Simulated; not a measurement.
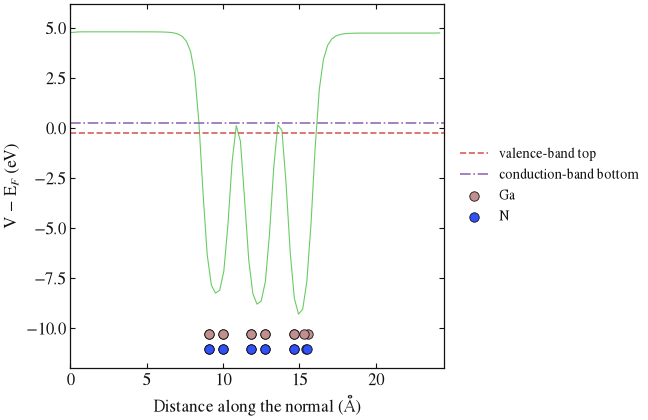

Plane-averaged electrostatic potential energy of an electron across the slab; circles at the bottom mark the heights of the atoms.

Structure: a (100) slab cut from GaN (P6_3mc), ended by GaN planes, 24 atoms in the cell, the slab at its places in the relaxed adsorbed structure.

Computed with an electronic-structure code: DFT PBE+D3(BJ), scalar-relativistic, plane waves, PAW, no spin polarisation, 3×3×1 k mesh, 420 eV cutoff, Gaussian smearing of 0.05 eV.

What are the ionisation potential and the electron affinity of the slab?

Answer. From the vacuum level at the right face the ionisation potential is 4.99 eV and the electron affinity 4.49 eV; at the left face they are 5.05 and 4.55 eV. The slab's gap, their difference before rounding, is 0.50 eV.

How thick are slab and vacuum?

Answer. The outermost atoms are 6.5 Å apart, which leaves 18.0 Å of vacuum in a cell 24.5 Å high.

Do the two faces differ, and what does that say about the slab's dipole?

Answer. The vacuum levels differ by 0.06 eV, so the slab carries a dipole along its normal.

The atoms aren't at rest in this cell (largest force 2.6 eV/Å), so the relaxed material can differ.

The PBE+D3(BJ) single point behind this (24 atoms in its input) took 47 s on 4 threads of Arm Neoverse N1, with a peak memory of 2.2 GiB. The command was `dft run input.yaml --threads 4 --pin off --max-ram 10240MiB --backend cpu --events-out ev --progress --plain --runs-dir out`. The host was shared, and the program was a development build.
